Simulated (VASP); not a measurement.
**A VASP study of Nb4GaSe8 (PBEsol): structure first, properties next**

What structure and properties does PBEsol give Nb4GaSe8, and how near are they to the measured ones? The steps: full relaxation (PBEsol), second relaxation, single point with fields (PBEsol), bands along the symmetry lines (PBEsol), total and projected DOS (PBEsol), optical spectrum (PBEsol) and bands along the symmetry lines (TB-mBJ). The start is a cell from a database of measured crystal structures.

Main program and level: VASP 6.6.1; PBEsol; plane waves and PAW (Nb_sv, Ga_d, Se), in the first sound run; inputs show where later runs differ.

**What experiment says.**

For GaNb4Se8, lacunar spinel, high-temperature cubic (crystal grown by chemical vapor transport, 70 K), “Cluster rearrangement by chiral charge order in lacunar spinel GaNb4Se8” (2024, arxiv:2401.03803) gives, by single-crystal synchrotron XRD: lattice constant a (cubic a, high-temperature phase) 10.4143 ± 0.0011 Å.

## (1) The starting structure

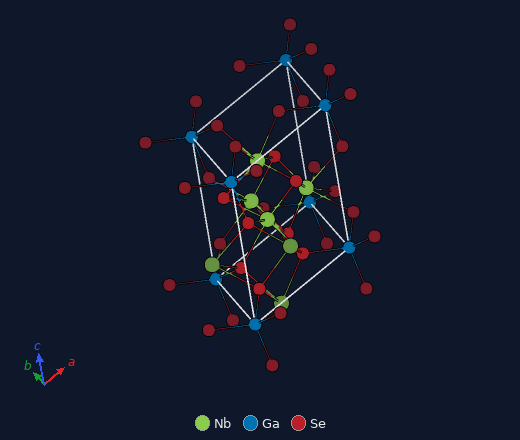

Start, viewed slightly off an axis; niobium green, gallium blue, selenium red. Some periodic images of atoms are drawn too.

Structure file:

```xyz
13
Lattice="0.0000 5.2100 5.2100 5.2100 0.0000 5.2100 5.2100 5.2100 0.0000" Properties=species:S:1:pos:R:3 pbc="T T T"
Nb    4.1357    4.1357    4.1357
Nb    4.1357    6.2843    6.2843
Nb    6.2843    6.2843    4.1357
Nb    6.2843    4.1357    6.2843
Ga    0.0000    0.0000    0.0000
Se    6.6240    6.6240    6.6240
Se    6.6240    3.7960    3.7960
Se    3.7960    3.7960    6.6240
Se    3.7960    6.6240    3.7960
Se    1.4004    1.4004    1.4004
Se    1.4004    3.8096    3.8096
Se    3.8096    3.8096    1.4004
Se    3.8096    1.4004    3.8096
```

## (2) Full relaxation (PBEsol)

Properties are meant for the cell that this level of theory prefers, so cell and atoms are relaxed first (ISIF = 3) until forces and stress are small; EDIFFG sets the threshold. PBEsol restores the gradient expansion of exchange and is tuned for the cells of solids.

INCAR reads:

```
SYSTEM = Nb4GaSe8
PREC = Accurate
ENCUT = 400
EDIFF = 1E-06
NELM = 100
ISMEAR = 0
SIGMA = 0.05
LREAL = .FALSE.
ALGO = Normal
GGA = PS
NBANDS = 70
LASPH = .TRUE.
LORBIT = 11
LWAVE = .FALSE.
LCHARG = .FALSE.
KPAR = 8
IBRION = 2
NSW = 60
ISIF = 3
EDIFFG = -0.01
```

POSCAR reads:

```
Nb4GaSe8
1.0
    0.0000000000      5.2100000000      5.2100000000
    5.2100000000      0.0000000000      5.2100000000
    5.2100000000      5.2100000000      0.0000000000
Nb Ga Se
4 1 8
Direct
    0.3969000000      0.3969000000      0.3969000000
    0.8093000000      0.3969000000      0.3969000000
    0.3969000000      0.3969000000      0.8093000000
    0.3969000000      0.8093000000      0.3969000000
    0.0000000000      0.0000000000      0.0000000000
    0.6357000000      0.6357000000      0.6357000000
    0.0929000000      0.6357000000      0.6357000000
    0.6357000000      0.6357000000      0.0929000000
    0.6357000000      0.0929000000      0.6357000000
    0.1344000000      0.1344000000      0.1344000000
    0.5968000000      0.1344000000      0.1344000000
    0.1344000000      0.1344000000      0.5968000000
    0.1344000000      0.5968000000      0.1344000000
```

KPOINTS reads:

```
Automatic mesh
0
Gamma
4 4 4
0 0 0
```

The projector-augmented-wave data sets are Nb_sv, Ga_d and Se (PBE family, release 64).

On the command line:

```
> mpirun -np 8 vasp_std
```

Log:

```text
[banner, memory and clock lines left out]
running    8 mpi-ranks, on    1 nodes
 distrk:  each k-point on    1 cores,    8 groups
 distr:  one band on    1 cores,    1 groups

 POSCAR found type information on POSCAR NbGaSe
 POSCAR found :  3 types and      13 ions
|                                                                             |
|           W    W    AA    RRRRR   N    N  II  N    N   GGGG   !!!           |
|           W    W   A  A   R    R  NN   N  II  NN   N  G    G  !!!           |
|           W    W  A    A  R    R  N N  N  II  N N  N  G       !!!           |
|           W WW W  AAAAAA  RRRRR   N  N N  II  N  N N  G  GGG   !            |
|           WW  WW  A    A  R   R   N   NN  II  N   NN  G    G                |
|           W    W  A    A  R    R  N    N  II  N    N   GGGG   !!!           |
|                                                                             |
|     For optimal performance we recommend to set                             |
|       NCORE = 2 up to number-of-cores-per-socket                            |
|     NCORE specifies how many cores store one orbital (NPAR=cpu/NCORE).      |
|     This setting can greatly improve the performance of VASP for DFT.       |
|     The default, NCORE=1 might be grossly inefficient on modern             |
|     multi-core architectures or massively parallel machines. Do your        |
|     Unfortunately you need to use the default for GW and RPA                |
|     calculations (for HF NCORE is supported but not extensively tested      |
|     yet).                                                                   |
|                                                                             |

|                                                                             |
|               ----> ADVICE to this user running VASP <----                  |
|                                                                             |
|     You enforced a specific xc type in the INCAR file but a different       |
|     [... a line on the potential file left out ...]
|     I HOPE YOU KNOW WHAT YOU ARE DOING!                                     |
|                                                                             |

 LDA part: xc-table for (Slater+PW92), standard interpolation
 POSCAR, INCAR and KPOINTS ok, starting setup
 FFT: planning ... GRIDC
 FFT: planning ... GRID_SOFT
 FFT: planning ... GRID
 WAVECAR not read
 entering main loop
       N       E                     dE             d eps       ncg     rms          rms(c)
DAV:   1     0.112793205401E+04    0.11279E+04   -0.46111E+04  1176   0.140E+03
DAV:   2     0.819488049921E+02   -0.10460E+04   -0.10037E+04  1240   0.472E+02
DAV:   3    -0.776919478187E+02   -0.15964E+03   -0.15124E+03  1616   0.155E+02
DAV:   4    -0.923288479864E+02   -0.14637E+02   -0.14411E+02  1784   0.463E+01
DAV:   5    -0.934483110959E+02   -0.11195E+01   -0.11130E+01  1944   0.105E+01    0.174E+01
DAV:   6    -0.893000587406E+02    0.41483E+01   -0.16558E+01  1680   0.241E+01    0.667E+00
DAV:   7    -0.889280947495E+02    0.37196E+00   -0.23038E+00  1536   0.603E+00    0.393E+00
DAV:   8    -0.889009779013E+02    0.27117E-01   -0.62185E-01  1712   0.277E+00    0.163E+00
DAV:   9    -0.889017850540E+02   -0.80715E-03   -0.94502E-02  1800   0.140E+00    0.631E-01
DAV:  10    -0.888998153481E+02    0.19697E-02   -0.24879E-02  1504   0.728E-01    0.173E-01
DAV:  11    -0.888998951291E+02   -0.79781E-04   -0.37414E-03  1704   0.240E-01    0.101E-01
DAV:  12    -0.888999936661E+02   -0.98537E-04   -0.66790E-04  1768   0.921E-02    0.225E-02
DAV:  13    -0.888999984744E+02   -0.48083E-05   -0.42012E-05  1600   0.297E-02    0.141E-02
   1 F= -.88900003E+02 E0= -.88894801E+02  d E =-.889000E+02
 curvature:   0.00 expect dE= 0.000E+00 dE for cont linesearch  0.000E+00
 trial: gam= 0.00000 g(F)=  0.168E-01 g(S)=  0.109E+00 ort = 0.000E+00 (trialstep = 0.100E+01)
 search vector abs. value=  0.126E+00
 bond charge predicted
       N       E                     dE             d eps       ncg     rms          rms(c)
DAV:   1    -0.897478760493E+02   -0.84787E+00   -0.27924E+01  1438   0.351E+01    0.682E+00
DAV:   2    -0.890637893631E+02    0.68409E+00   -0.27931E+00  1600   0.143E+01    0.276E+00
DAV:   3    -0.888756858821E+02    0.18810E+00   -0.42900E-01  1544   0.345E+00    0.102E+00
DAV:   4    -0.888690545247E+02    0.66314E-02   -0.18824E-01  1914   0.151E+00    0.804E-01
DAV:   5    -0.888735297774E+02   -0.44753E-02   -0.11139E-02  1728   0.426E-01    0.460E-01
DAV:   6    -0.888772973858E+02   -0.37676E-02   -0.14032E-02  2018   0.424E-01    0.145E-01
DAV:   7    -0.888775336114E+02   -0.23623E-03   -0.14572E-03  1656   0.157E-01    0.375E-02
DAV:   8    -0.888775493848E+02   -0.15773E-04   -0.16852E-04  1992   0.463E-02    0.241E-02
DAV:   9    -0.888775503371E+02   -0.95235E-06   -0.16320E-05  1512   0.233E-02    0.760E-03
DAV:  10    -0.888775489794E+02    0.13577E-05   -0.17661E-06  1032   0.737E-03    0.220E-03
DAV:  11    -0.888775491817E+02   -0.20228E-06   -0.45006E-07   832   0.375E-03
   2 F= -.88877549E+02 E0= -.88872392E+02  d E =0.224539E-01
[...]
3 F= -.88927458E+02 E0= -.88922274E+02  d E =-.274545E-01
[...]
4 F= -.88933007E+02 E0= -.88927828E+02  d E =-.554937E-02
[...]
5 F= -.88933645E+02 E0= -.88928468E+02  d E =-.618750E-02
[...]
6 F= -.88934187E+02 E0= -.88929013E+02  d E =-.541795E-03
 trial-energy change:   -0.000542  1 .order   -0.000538   -0.000918   -0.000159
 step:   1.1738(harm=  1.1738)  dis= 0.00189  next Energy=   -88.934200 (dE=-0.555E-03)
 bond charge predicted
       N       E                     dE             d eps       ncg     rms          rms(c)
DAV:   1    -0.889341648749E+02    0.22041E-04   -0.53789E-03  1128   0.376E-01    0.142E-02
DAV:   2    -0.889342043508E+02   -0.39476E-04   -0.43864E-04  1392   0.948E-02    0.930E-03
DAV:   3    -0.889342054740E+02   -0.11232E-05   -0.16014E-05  1692   0.177E-02    0.618E-03
DAV:   4    -0.889342050542E+02    0.41981E-06   -0.12932E-06   888   0.598E-03
   7 F= -.88934205E+02 E0= -.88929032E+02  d E =-.560049E-03
 curvature:  -0.65 expect dE=-0.429E-05 dE for cont linesearch -0.209E-06
 trial: gam=-0.01659 g(F)=  0.639E-05 g(S)=  0.169E-06 ort = 0.183E-04 (trialstep = 0.101E+01)
 search vector abs. value=  0.624E-05
 reached required accuracy - stopping structural energy minimisation
```

It took 82 s on 8 MPI ranks of Intel Xeon 6975P-C (Granite Rapids), shared host; peak memory 3.5 GiB; 11 min of CPU time.

The logs omit lines about the potential files and the build; timing stands in the text.

Parts of OUTCAR (step 2):

```text
ion  position               nearest neighbor table
   1  0.397  0.397  0.397-   7 2.53   8 2.53   9 2.53  11 2.77  12 2.77  13 2.77   2 3.04   3 3.04
                             4 3.04
   2  0.809  0.397  0.397-   6 2.53   8 2.53   9 2.53  12 2.77  13 2.77  10 2.77   1 3.04   3 3.04
                             4 3.04
   3  0.397  0.397  0.809-   6 2.53   7 2.53   9 2.53  11 2.77  13 2.77  10 2.77   1 3.04   2 3.04
                             4 3.04
   4  0.397  0.809  0.397-   6 2.53   7 2.53   8 2.53  11 2.77  12 2.77  10 2.77   1 3.04   2 3.04
                             3 3.04
   5  0.000  0.000  0.000-  12 2.43  11 2.43  10 2.43  13 2.43
   6  0.636  0.636  0.636-   2 2.53   3 2.53   4 2.53
   7  0.093  0.636  0.636-   1 2.53   3 2.53   4 2.53
   8  0.636  0.636  0.093-   1 2.53   2 2.53   4 2.53
   9  0.636  0.093  0.636-   1 2.53   2 2.53   3 2.53
  10  0.134  0.134  0.134-   5 2.43   3 2.77   4 2.77   2 2.77
  11  0.597  0.134  0.134-   5 2.43   4 2.77   3 2.77   1 2.77
  12  0.134  0.134  0.597-   5 2.43   4 2.77   2 2.77   1 2.77
  13  0.134  0.597  0.134-   5 2.43   3 2.77   2 2.77   1 2.77

  LATTYP: Found a face centered cubic cell.
 ALAT       =    10.4200000000

 Subroutine GETGRP returns: Found 24 space group operations
 (whereof 24 operations were pure point group operations)

The static configuration has the point symmetry T_d .

 Found      8 irreducible k-points:

   k-points           NKPTS =      8   k-points in BZ     NKDIM =      8   number of bands    NBANDS=     70

   dimension x,y,z NGX =    48 NGY =   48 NGZ =   48
   dimension x,y,z NGXF=    96 NGYF=   96 NGZF=   96

   ENCUT  =  400.0 eV  29.40 Ry    5.42 a.u.  12.02 12.02 12.02*2*pi/ulx,y,z

   NELECT =     113.0000    total number of electrons

 k-points in reciprocal lattice and weights: Automatic mesh
   0.00000000  0.00000000  0.00000000       0.016
   0.25000000  0.00000000  0.00000000       0.125
   0.50000000  0.00000000  0.00000000       0.062
   0.25000000  0.25000000  0.00000000       0.094
   0.50000000  0.25000000  0.00000000       0.375
  -0.25000000  0.25000000  0.00000000       0.188
   0.50000000  0.50000000  0.00000000       0.047
  -0.25000000  0.50000000  0.25000000       0.094

 average (electrostatic) potential at core
       1 -82.6676       2 -82.6676       3 -82.6676       4 -82.6676       5 -64.5653
       6 -52.0955       7 -52.0955       8 -52.0955       9 -52.0955      10 -52.2014
      11 -52.2014      12 -52.2014      13 -52.2014

 E-fermi :   6.1619

 k-point     1 :       0.0000    0.0000    0.0000
  band No.  band energies     occupation
    ...
     52       5.0582      2.00000
     53       5.0582      2.00000
     54       5.1874      2.00000
     55       5.1874      2.00000
     56       5.1874      2.00000
     57       6.2608      0.00515
     58       6.2608      0.00515
     59       6.2608      0.00515
     60       6.8708      0.00000
     61       8.3917      0.00000
    ...

 k-point     2 :       0.2500    0.0000    0.0000
  band No.  band energies     occupation
    ...
     52       4.5466      2.00000
     53       4.9238      2.00000
     54       4.9238      2.00000
     55       5.3912      2.00000
     56       5.3912      2.00000
     57       6.3492      0.00000
     58       6.3492      0.00000
     59       6.3543      0.00000
     60       7.0723      0.00000
     61       8.1326      0.00000
    ...

 k-point     3 :       0.5000    0.0000    0.0000
  band No.  band energies     occupation
    ...
     52       4.6094      2.00000
     53       4.6094      2.00000
     54       4.6529      2.00000
     55       5.4998      2.00000
     56       5.4998      2.00000
     57       6.3155      0.00001
     58       6.3705      0.00000
     59       6.3705      0.00000
     60       7.0975      0.00000
     61       8.0978      0.00000
    ...

  Total        0.0038946      0.0038946      0.0038946     -0.0000000      0.0000000     -0.0000000
  in kB        0.0224688      0.0224688      0.0224688     -0.0000000      0.0000000     -0.0000000
  external PRESSURE =       0.0224688 kB  Pullay stress =       0.0000000 kB

  energy-cutoff  :      400.00
  volume of cell :      277.71
      direct lattice vectors                 reciprocal lattice vectors
     0.000000000  5.178300418  5.178300418    -0.096556777  0.096556777  0.096556777
     5.178300418 -0.000000000  5.178300418     0.096556777 -0.096556777  0.096556777
     5.178300418  5.178300418 -0.000000000     0.096556777  0.096556777 -0.096556777

 POSITION                                       TOTAL-FORCE (eV/Angst)
 -----------------------------------------------------------------------------------
      4.11112      4.11112      4.11112         0.000288      0.000288      0.000288
      4.11112      6.24548      6.24548         0.000288     -0.000288     -0.000288
      6.24548      6.24548      4.11112        -0.000288     -0.000288      0.000288
      6.24548      4.11112      6.24548        -0.000288      0.000288     -0.000288
      0.00000      0.00000      0.00000        -0.000000      0.000000      0.000000
      6.58794      6.58794      6.58794         0.002374      0.002374      0.002374
      6.58794      3.76866      3.76866         0.002374     -0.002374     -0.002374
      3.76866      3.76866      6.58794        -0.002374     -0.002374      0.002374
      3.76866      6.58794      3.76866        -0.002374      0.002374     -0.002374
      1.40139      1.40139      1.40139        -0.002306     -0.002306     -0.002306
      1.40139      3.77691      3.77691        -0.002306      0.002306      0.002306
      3.77691      3.77691      1.40139         0.002306      0.002306     -0.002306
      3.77691      1.40139      3.77691         0.002306     -0.002306      0.002306
 -----------------------------------------------------------------------------------
    total drift:                                0.000001      0.000001      0.000000

  FREE ENERGIE OF THE ION-ELECTRON SYSTEM (eV)
  ---------------------------------------------------
  free  energy   TOTEN  =       -88.9342050542 eV

  energy  without entropy=      -88.9238583851  energy(sigma->0) =      -88.92903172

 reached required accuracy - stopping structural energy minimisation

 total charge
# of ion       s       p       d       tot
------------------------------------------
    1        2.161   6.021   2.445  10.627
    2        2.161   6.021   2.445  10.627
    3        2.161   6.021   2.445  10.627
    4        2.161   6.021   2.445  10.627
    5        0.877   0.723  10.018  11.618
    6        1.473   2.369   0.064   3.906
    7        1.473   2.369   0.064   3.906
    8        1.473   2.369   0.064   3.906
    9        1.473   2.369   0.064   3.906
   10        1.445   2.394   0.038   3.877
   11        1.445   2.394   0.038   3.877
   12        1.445   2.394   0.038   3.877
   13        1.445   2.394   0.038   3.877
--------------------------------------------------
tot         21.191  43.862  20.209  85.262

[... 3 further parts left out ...]
```

CONTCAR:

```
Nb4GaSe8
   1.00000000000000
     0.0000000000000000    5.1783004184566090    5.1783004184566090
     5.1783004184566090   -0.0000000000000000    5.1783004184566090
     5.1783004184566090    5.1783004184566090   -0.0000000000000000
  Nb              Ga              Se
     4     1     8
Direct
     0.3969568756152782    0.3969568756152782    0.3969568756152782
     0.8091293731541725    0.3969568756152782    0.3969568756152782
     0.3969568756152782    0.3969568756152782    0.8091293731541725
     0.3969568756152782    0.8091293731541725    0.3969568756152782
     0.0000000000000000    0.0000000000000000    0.0000000000000000
     0.6361104526521267    0.6361104526521267    0.6361104526521267
     0.0916686420436199    0.6361104526521267    0.6361104526521267
     0.6361104526521267    0.6361104526521267    0.0916686420436199
     0.6361104526521267    0.0916686420436199    0.6361104526521267
     0.1353141680476022    0.1353141680476022    0.1353141680476022
     0.5940574958571934    0.1353141680476022    0.1353141680476022
     0.1353141680476022    0.1353141680476022    0.5940574958571934
     0.1353141680476022    0.5940574958571934    0.1353141680476022
```

This run has no spin polarisation. Its electron count is odd, so without a moment it is a metal by construction. The k-mesh is coarse for a metal. The PAW data sets were made with PBE, which is usual practice but a small mismatch for other functionals. The run keeps the 24 symmetry operations of its start, so it cannot find a distortion of lower symmetry.

Step by step:

| step | energy less that of the first step (eV) | largest force (eV/Å) | pressure (GPa) | volume (Å³) |
| --- | --- | --- | --- | --- |
| 1 | 0.0000 | 0.2269 | -1.78 | 282.84 |
| 2 | 0.0225 | 0.5832 | 2.58 | 273.09 |
| 3 | -0.0275 | 0.1499 | 0.00 | 278.62 |
| 4 | -0.0330 | 0.0639 | 0.00 | 278.02 |
| 5 | -0.0336 | 0.0649 | 0.01 | 277.74 |
| 6 | -0.0342 | 0.0103 | 0.01 | 277.72 |
| 7 | -0.0342 | 0.0041 | 0.00 | 277.71 |

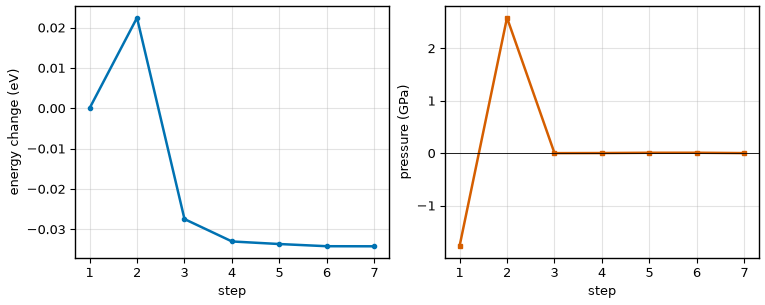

Energy and pressure along the relaxation.

| conventional cell, symmetrised | before | after | change |
| --- | --- | --- | --- |
| a (Å) | 10.420 | 10.357 | -0.6 % |
| b (Å) | 10.420 | 10.357 | -0.6 % |
| c (Å) | 10.420 | 10.357 | -0.6 % |
| volume (Å³/atom) | 21.76 | 21.36 | -1.8 % |

The atoms that moved most (Å, as changes of fractional coordinates times the final cell):

| atom | dx | dy | dz | length |
| --- | --- | --- | --- | --- |
| Se10 | 0.009 | 0.009 | 0.009 | 0.016 |
| Se13 | -0.009 | 0.009 | -0.009 | 0.016 |
| Se11 | 0.009 | -0.009 | -0.009 | 0.016 |
| Se12 | -0.009 | -0.009 | 0.009 | 0.016 |
| Se7 | 0.004 | -0.004 | -0.004 | 0.007 |
| Se8 | -0.004 | -0.004 | 0.004 | 0.007 |
| Se9 | -0.004 | 0.004 | -0.004 | 0.007 |
| Se6 | 0.004 | 0.004 | 0.004 | 0.007 |

Final coordinates:

```xyz
13
Lattice="0.0000 5.1783 5.1783 5.1783 0.0000 5.1783 5.1783 5.1783 0.0000" Properties=species:S:1:pos:R:3 pbc="T T T"
Nb    4.1111    4.1111    4.1111
Nb    4.1111    6.2455    6.2455
Nb    6.2455    6.2455    4.1111
Nb    6.2455    4.1111    6.2455
Ga    0.0000    0.0000    0.0000
Se    6.5879    6.5879    6.5879
Se    6.5879    3.7687    3.7687
Se    3.7687    3.7687    6.5879
Se    3.7687    6.5879    3.7687
Se    1.4014    1.4014    1.4014
Se    1.4014    3.7769    3.7769
Se    3.7769    3.7769    1.4014
Se    3.7769    1.4014    3.7769
```

This step gave:

| Item | Value |
| --- | --- |
| electrons | 113 |
| bands | 70 |
| irreducible k-points | 8 |
| symmetry operations | 24 |
| free energy (TOTEN) | -88.9342 eV |
| energy at zero smearing | -88.9290 eV |
| Fermi energy | 6.162 eV |
| pressure | 0.002247 GPa |
| metallic | yes |
| SCF cycles over all ionic steps | 64 |

It ends with a largest force of 0.004 eV/Å and a pressure of 0.00 GPa. The volume lies -1.8 % from that of the database's start, which holds the thermal and zero-point expansion of its experiment.

(Continued in part 2 of 4.)

[Lines on the potential files, build, host, timing and source positions are cut from VASP's logs without a mark.]

[Logs are printed without paths, hosts, clocks, repeated set-up lines and the standing remarks that a program may print on its own settings, such as how far it seeks lower states.]

[Hosts, paths, dates, database ids (printed as entryN), source tags and the programs' standing remarks are cut or masked in the printed files.]

[A measured line is paired with the nearest computed mode of its activity, which favours agreement.]

[In band tables of VASP the shares of atoms and orbitals are scaled to a sum of 1 inside the atoms' spheres.]
